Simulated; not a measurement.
**The energy per atom of Cs2P3 (Fmmm)**

A reference phase for chemical potentials: Cs2P3 (Fmmm).

Method: plane-wave PAW DFT, r2SCAN; relaxation of a reference phase for chemical potentials; PAW set soft_1.

**1. The starting structure**

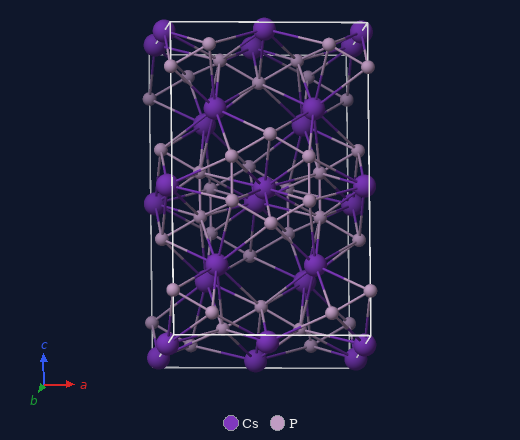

The cell as given, slightly off an axis (caesium purple, phosphorus pink). This picture shows the conventional cell, with its axes. Some periodic images of atoms are drawn too.

**2. Reference phase**

Cell and atoms are relaxed together, until forces and stress fall under their thresholds.

r2scan/input.yaml reads:

```yaml
crystal:
  lattice:
    - [0.0, 5.0583629, 7.5670531]
    - [4.7352102, 0.0, 7.5670531]
    - [4.7352102, 5.0583629, 0.0]
  atoms:
    - { symbol: Cs, position: [0.75, 0.75, 0.75] }
    - { symbol: Cs, position: [0.25, 0.25, 0.25] }
    - { symbol: Cs, position: [0.28601868, 0.71398132, 0.28601868] }
    - { symbol: Cs, position: [0.71398132, 0.28601868, 0.71398132] }
    - { symbol: P, position: [0.12505127, 0.73307809, 0.87494873] }
    - { symbol: P, position: [0.26692191, 0.87494873, 0.73307809] }
    - { symbol: P, position: [0.87494873, 0.26692191, 0.12505127] }
    - { symbol: P, position: [0.73307809, 0.12505127, 0.26692191] }
    - { symbol: P, position: [0.85747946, 0.85747946, 0.14252054] }
    - { symbol: P, position: [0.14252054, 0.14252054, 0.85747946] }
basis:
  ecutwfc: 500
  xc_grid: 2
hamiltonian:
  xc: r2scan
  pseudopotentials: { kind: paw, paw: { folder: soft_1 } }
kpoints:
  mp_grid: { grid: [4, 4, 4] }
scf:
  occupations: { method: fermi_dirac, width: 0.01 }
  max_iter: 150
output:
  forces: true
  stress: true
relax:
  f_tol: 0.01
  max_steps: 60
  cell: {}
checkpoint:
  write: "../r2scan.run"
  compress: false
  write_wavefunctions: false
  write_every: 100000
```

Launch:

```console
dft run input.yaml --threads 4 --pin off --max-ram 6594MiB --backend cpu --events-out ev --progress --plain --runs-dir out
```

Numbers of over 12 decimals in the logs are rounded to 6 here.

Log:

```text
[... repeated set-up lines and file paths are left out, and long positions are rounded to six places ...]
Engine: dft, aarch64-unknown-linux-gnu
Pseudopotentials: kind: paw
Pseudopotential: Cs, paw, valence charge 9, recommended cutoff 500 eV (meta_gga), soft_1/Cs.paw
Pseudopotential: P, paw, valence charge 5, recommended cutoff 500 eV (meta_gga), soft_1/P.paw
Functional definition: r2SCAN
  parameter k0 = 0.174
  parameter k1 = 0.065
  parameter a1 = 4.9479
  exchange = r2scan_x(k0 = k0, k1 = k1, a1 = a1)
  correlation = r2scan_c
Crystal: 10 atoms, lattice volume = 362.498 Å³
Basis set: ecut = 500 eV, 9229 PW (Γ), exchange–correlation on 144×144×108 points (8 copies of the dense FFT grid, shifted against one another)
Bands: 43, of which v1, the nominal top of the filled ones, is band 33 counted from 1 (32 counted from 0)
Symmetry: 8 space group operations
Space group: Fmmm (ITA 69), of the structure as read, at distance tolerance 7.1e-5 Å
k-points: 18 of 64
Non-local potential: Cs, projectors of the file, l = 0: 3, l = 1: 2, l = 2: 2, l = 3: 2
Non-local potential: P, projectors of the file, l = 0: 2, l = 1: 2, l = 2: 1
PAW form: soft (Blöchl's): semilocal exchange-correlation on the pseudo side does not see the compensation charge
PAW frozen core: Cs, regenerated for the run's functional (the file was generated under x = pbe(κ = 0.804, μ = 0.219515), c = pbe(β = 0.066725))
PAW frozen core: P, regenerated for the run's functional (the file was generated under x = pbe(κ = 0.804, μ = 0.219515), c = pbe(β = 0.066725))
PAW one-centre angular grid: Cs, 302 points (default); XC on 160 Gauss nodes
PAW one-centre angular grid: P, 302 points (default); XC on 160 Gauss nodes
Initial density: superposition of atomic densities (chi_scale 0.1, normalization cell, long waves kept (reshape's long-wave potential 0.03 eV rms))
Initial wavefunctions: pseudopotential atomic-orbital guess
Functional: x = r2scan, c = r2scan; τ floored in thin density (d = 2e-4 eV/Å³)
SCF iter   1: F=—  HF=-27305.545920 eV  |F-HF|=—  |Δ(HF+E_count)|=         —  Δρ=2.27e-2  dr2=2.08e0  dr2_τ=5.02e-2  ethr=3.10e-3  ⟨swp⟩=10.9  Hψ=4416  notcnv=0
preconditioner: auto → Resta (q_TF=auto, 2.054 Å⁻¹)  ε∞=3.2  [insulator: Δε(μ)=1.087 eV  Ē_g=9.959 eV  σ=0.010 eV  W_gap=1.00  n_scr=52 (ndim 8)  ℏωp=14.9 eV  f_vac=0.001  D(μ)=0.00/eV (n_scr^D=0)  ε∞_Penn≈3.2]
SCF iter   2: F=—  HF=-27305.352132 eV  |F-HF|=—  |Δ(HF+E_count)|=   1.94e-1  Δρ=1.23e-2  dr2=5.17e-1  dr2_τ=1.18e-2  ethr=3.10e-3  ⟨swp⟩=3.7  Hψ=1294  notcnv=0  defer=79
SCF iter   3: F=—  HF=-27305.343627 eV  |F-HF|=—  |Δ(HF+E_count)|=   8.51e-3  Δρ=2.58e-3  dr2=3.57e-2  dr2_τ=6.66e-4  ethr=7.83e-4  ⟨swp⟩=2.7  Hψ=1207  notcnv=0  defer=61
automatic band count: iteration 3 solves 42 bands in place of 43: the levels show a gap, and the empty bands left out lie too high to hold charge; the band table lists the bands solved (type scf.n_extra_bands for more)
SCF iter   4: F=—  HF=-27305.353757 eV  |F-HF|=—  |Δ(HF+E_count)|=   1.01e-2  Δρ=5.56e-4  dr2=1.88e-3  dr2_τ=3.85e-5  ethr=5.41e-5  ⟨swp⟩=3.7  Hψ=1409  notcnv=0  defer=61
SCF iter   5: F=—  HF=-27305.355274 eV  |F-HF|=—  |Δ(HF+E_count)|=   1.52e-3  Δρ=2.16e-4  dr2=4.96e-4  dr2_τ=1.41e-5  ethr=2.85e-6  ⟨swp⟩=2.8  Hψ=1456  notcnv=0  defer=61
SCF iter   6: F=—  HF=-27305.355263 eV  |F-HF|=—  |Δ(HF+E_count)|=   1.13e-5  Δρ=5.01e-5  dr2=2.09e-5  dr2_τ=5.00e-7  ethr=7.51e-7  ⟨swp⟩=2.1  Hψ=1056  notcnv=0  defer=61
SCF iter   7: F=—  HF=-27305.355357 eV  |F-HF|=—  |Δ(HF+E_count)|=   9.46e-5  Δρ=1.59e-5  dr2=1.49e-6  dr2_τ=5.81e-8  ethr=3.16e-8  ⟨swp⟩=2.2  Hψ=1324  notcnv=0  defer=61
SCF iter   8: F=—  HF=-27305.355359 eV  |F-HF|=—  |Δ(HF+E_count)|=   1.50e-6  Δρ=3.87e-6  dr2=1.15e-7  dr2_τ=2.99e-9  ethr=2.26e-9  ⟨swp⟩=2.0  Hψ=1218  notcnv=0  defer=61
SCF iter   9: F=-27305.355359 eV  HF=-27305.355359 eV  |F-HF|=4.23e-9  |Δ(HF+E_count)|=   6.46e-8  Δρ=8.50e-7  dr2=5.11e-9  dr2_τ=1.18e-10  ethr=1.52e-10  ⟨swp⟩=5.3  Hψ=2916  notcnv=0
SCF 1 converged in 9 iterations: F = -27305.355359 eV  dr2 = 5.11e-9
  greatest PAW one-centre occupation: 0.924 electrons in one spin orbital (limit 2), on the Cs atom at site 1 (counted from 0), in its partial waves of l = 0
relax step   1: F+E_penalty+E_count = -27305.35535870 eV  Δ(F+E_penalty+E_count) = +0.000e0 eV  max|allowed force component| = 9.290e-2 eV/Å  Δτ_max = 0.0000 Å  P = +0.133 GPa  Ω = 362.498 Å³  (9 SCF iters, dr2 threshold 1.00e-7 eV, accepted)
[... the SCF cycles and remarks between the steps are left out from here to the last step ...]
relax step   2: F+E_penalty+E_count = -27305.35736836 eV  Δ(F+E_penalty+E_count) = -2.010e-3 eV  max|allowed force component| = 1.962e-2 eV/Å  Δτ_max = 0.0053 Å  P = +0.051 GPa  Ω = 362.637 Å³  energy of the carried Pulay correction = -4.688e-6 eV  (4 SCF iters, dr2 threshold 5.39e-7 eV, accepted)
relax step   3: F+E_penalty+E_count = -27305.35767787 eV  Δ(F+E_penalty+E_count) = -3.095e-4 eV  max|allowed force component| = 5.098e-3 eV/Å  Δτ_max = 0.0013 Å  P = +0.003 GPa  Ω = 363.045 Å³  energy of the carried Pulay correction = -1.844e-5 eV  (5 SCF iters, dr2 threshold 3.19e-8 eV, accepted)
Initial wavefunctions: pseudopotential atomic-orbital guess (no wavefunctions were taken with the density)
iter 1 solved again at ethr=1.92e-6 eV; its pass at ethr=3.10e-3 eV (dr2=1.27e-3 eV) is discarded
SCF iter   1: F=—  HF=-27305.357613 eV  |F-HF|=—  |Δ(HF+E_count)|=         —  Δρ=5.15e-6  dr2=1.24e-7  dr2_τ=4.04e-9  ethr=1.92e-6  ⟨swp⟩=6.1  Hψ=6997  notcnv=0
eigensolver tolerance schedule: the retry pair's looser diagonalisation over-reported the residual by 10237.64 of it (diagonalisation noise at an unbounded share of the residual, at the tolerance the schedule requests for it); [...]
SCF iter   2: F=—  HF=-27305.357689 eV  |F-HF|=—  |Δ(HF+E_count)|=   7.60e-5  Δρ=3.09e-6  dr2=7.08e-8  dr2_τ=5.16e-9  ethr=1.87e-10  ⟨swp⟩=4.9  Hψ=2433  notcnv=0
SCF iter   3: F=—  HF=-27305.357689 eV  |F-HF|=—  |Δ(HF+E_count)|=   1.18e-8  Δρ=2.22e-6  dr2=3.08e-8  dr2_τ=2.18e-9  ethr=1.07e-10  ⟨swp⟩=1.2  Hψ=777  notcnv=0
SCF iter   4: F=—  HF=-27305.357689 eV  |F-HF|=—  |Δ(HF+E_count)|=   1.02e-8  Δρ=2.00e-6  dr2=4.23e-8  dr2_τ=5.67e-10  ethr=4.67e-11  ⟨swp⟩=3.0  Hψ=1490  notcnv=0
SCF iter   5: F=—  HF=-27305.357689 eV  |F-HF|=—  |Δ(HF+E_count)|=   7.63e-9  Δρ=1.39e-6  dr2=1.66e-8  dr2_τ=6.29e-11  ethr=4.67e-11  ⟨swp⟩=1.8  Hψ=879  notcnv=0
SCF iter   6: F=—  HF=-27305.357689 eV  |F-HF|=—  |Δ(HF+E_count)|=   2.55e-9  Δρ=9.43e-7  dr2=6.10e-9  dr2_τ=5.10e-11  ethr=2.52e-11  ⟨swp⟩=1.6  Hψ=832  notcnv=0
SCF iter   7: F=—  HF=-27305.357689 eV  |F-HF|=—  |Δ(HF+E_count)|=  7.86e-10  Δρ=6.62e-7  dr2=2.94e-9  dr2_τ=3.73e-11  ethr=9.24e-12  ⟨swp⟩=1.6  Hψ=829  notcnv=0
SCF iter   8: F=-27305.357689 eV  HF=-27305.357689 eV  |F-HF|=7.28e-12  |Δ(HF+E_count)|=  7.02e-10  Δρ=5.42e-8  dr2=1.73e-11  dr2_τ=9.05e-13  ethr=1.00e-12  ⟨swp⟩=4.6  Hψ=3860  notcnv=0
SCF 4 converged in 8 iterations: F = -27305.357689 eV  dr2 = 1.73e-11
relax step   4: F+E_penalty+E_count = -27305.35768923 eV  Δ(F+E_penalty+E_count) = -1.136e-5 eV  max|allowed force component| = 5.083e-3 eV/Å  Δτ_max = 0.0000 Å  P = +0.003 GPa  Ω = 363.045 Å³  stress off target by 7.77e-3 GPa  SCF on the basis re-selected at this cell (its energy is not comparable with the rows above)  (8 SCF iters)
basis re-selected at this cell: Δ(F+E_penalty+E_count) = -1.136e-5 eV, ΔP = +0.000 GPa vs the last step (what re-selecting the basis moved, of the pressure what is left beyond the Pulay correction that the steps carried, after the strain that the cell walked [...]
SCF converged after 8 iterations
Free energy (F): -27305.357689 eV
Harris-Foulkes:  -27305.357689 eV  (|F-HF|=7.28e-12)
Internal energy: -27305.357689 eV  (E = F + TS)
E sigma→0 (E₀):  -27305.357689 eV
Fermi energy:    5.743685 eV
--- Per-component energies (eV) ---
  E_band       = -258.212158
  E_kinetic    = 989.278399
  E_local      = -1688.771345  (includes V_loc(G=0)·N_el)
  E_nonlocal   = 278.372942
  E_hartree    = 590.800057
  E_xc         = -1085.081687
  E_vxc        = -998.592516  (∫ρ·V_xc dr)
  E_paw        = -23742.118167  (= ΣΔE_a)
  E_vpaw       = -66.391183  (= ΣTr[D̂ρ^β])
  E_aug_tail   = -0.000025  (compensation charges beyond the density's cutoff)
  E_vtau       = 46.291488  (kinetic-family band-sum trace: ∫τ·v_τ [+ j·A + Jᵃ·Aᵃ] dr)
  E_ewald      = -2647.492331
  E_core_change = -0.345533  (= ΣΔE_core)
  E_smearing   = -0.000000  (= −TS)
  E_closure    = -0.000000  (closes the sum)
  Σ components = -27305.357689   (vs F -27305.357689, Δ=0.00e0)
--- Forces (eV/Å), atoms counted from 1 ---
  atom   1  Cs     0.00000000     0.00000000     0.00000000
  atom   2  Cs    -0.00000000     0.00000000     0.00000000
  atom   3  Cs     0.00000000     0.00084402     0.00000000
  atom   4  Cs     0.00000000    -0.00084402     0.00000000
  atom   5  P      0.00508258     0.00000000     0.00093374
  atom   6  P      0.00508258     0.00000000    -0.00093374
  atom   7  P     -0.00508258    -0.00000000    -0.00093374
  atom   8  P     -0.00508258     0.00000000     0.00093374
  atom   9  P      0.00000000     0.00000000     0.00232714
  atom  10  P      0.00000000     0.00000000    -0.00232714
  max |Σ_I F_I| component: 4.34e-18 eV/Å
--- Stress (GPa, compression-positive) ---
        0.007767       0.000000       0.000000
        0.000000      -0.001353       0.000000
        0.000000       0.000000       0.002139
  P = ⅓ Tr σ = 0.0029 GPa (0.029 kbar)
--- Relaxed structure (3 steps of the walk, 3 accepted, 1 SCFs on fresh bases) ---
  F+E_penalty+E_count = -27305.35768923 eV   max|allowed force component| = 5.083e-3 eV/Å   (the final SCF, on the basis selected at the relaxed cell)
  cell:  # Å, volume = 363.0453 Å³
    - [0.0, 5.042377, 7.580622]
    - [4.748875, 0.0, 7.580622]
    - [4.748875, 5.042377, 0.0]
  atoms:
    - { symbol: Cs, position: [0.750000, 0.750000, 0.75] }
    - { symbol: Cs, position: [0.250000, 0.250000, 0.250000] }
    - { symbol: Cs, position: [0.285367, 0.714633, 0.285367] }
    - { symbol: Cs, position: [0.714633, 0.285367, 0.714633] }
    - { symbol: P, position: [0.124886, 0.733109, 0.875114] }
    - { symbol: P, position: [0.266891, 0.875114, 0.733109] }
    - { symbol: P, position: [0.875114, 0.266891, 0.124886] }
    - { symbol: P, position: [0.733109, 0.124886, 0.266891] }
    - { symbol: P, position: [0.857208, 0.857208, 0.142792] }
    - { symbol: P, position: [0.142792, 0.142792, 0.857208] }
```

Run time: 31 s. Hardware: 4 threads of Arm Neoverse V2, shared host; peak memory 1.3 GiB.

Step by step:

| step | energy less that of the first step (eV) | largest force component (eV/Å) | pressure (GPa) | volume (Å³) |
| --- | --- | --- | --- | --- |
| 1 | 0.0000 | 0.0929 | 0.13 | 362.50 |
| 2 | -0.0020 | 0.0196 | 0.05 | 362.64 |
| 3 | -0.0023 | 0.0051 | 0.00 | 363.05 |
| 4* | -0.0023 | 0.0051 | 0.00 | 363.05 |

Relaxation steps marked * repeat the geometry before them on a plane-wave basis chosen anew for their cell, so energy and pressure can jump there.

Forces are held to the 8 operations that the run works with; a distortion that breaks them can't arise in this run.

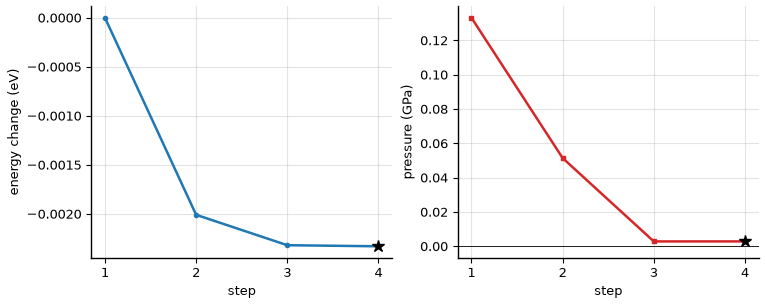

Energy and pressure along the relaxation. Stars mark steps on a basis chosen anew.

| conventional cell, symmetrised | before | after | change |
| --- | --- | --- | --- |
| a (Å) | 9.470 | 9.498 | +0.3 % |
| b (Å) | 10.117 | 10.085 | -0.3 % |
| c (Å) | 15.134 | 15.161 | +0.2 % |
| volume (Å³/atom) | 36.25 | 36.30 | +0.2 % |

The relaxed structure:

```xyz
10
Lattice="0.0000 5.0424 7.5806 4.7489 0.0000 7.5806 4.7489 5.0424 0.0000" Properties=species:S:1:pos:R:3 pbc="T T T"
Cs    7.1233    7.5636   11.3709
Cs    2.3744    2.5212    3.7903
Cs    4.7489    2.8779    7.5806
Cs    4.7489    7.2069    7.5806
P     7.6372    5.0424    6.5041
P     7.6372    5.0424    8.6571
P     1.8605    5.0424    8.6571
P     1.8605    5.0424    6.5041
P     4.7489    5.0424   12.9963
P     4.7489    5.0424    2.1649
```

This step gave:

```yaml
energy_per_atom_on_the_program_s_zero: -2730.5358 eV
```

The relaxation ends with a largest force component of 0.0051 eV/Å and a pressure of 0.00 GPa.

**3. Outcome**

| Quantity | Value |
| --- | --- |
| formation energy from Cs (bcc) and P (black phosphorus) | -0.613 eV/atom |
| volume per atom, start and end | 36.25 and 36.30 Å³ |
| cell vectors at the end, lengths | 9.104, 8.945, 6.927 Å |

The cell grew by 0.2 % in volume. From the first step to the last the energy fell by 0.002 eV, across changes of basis, and the largest move was 0.007 Å (Cs3 and 1 other atom alike). The energy per atom is on the program's own zero and has a meaning only in differences between runs alike.

[Logs are printed without paths, hosts, clocks, repeated set-up lines and the standing remarks that a program may print on its own settings, such as how far it seeks lower states.]

[Elemental Th, Pa, Ac and Ra were run at their measured lattice, without relaxation.]

[Hosts, paths, dates, database ids (printed as entryN), source tags and the programs' standing remarks are cut or masked in the printed files.]
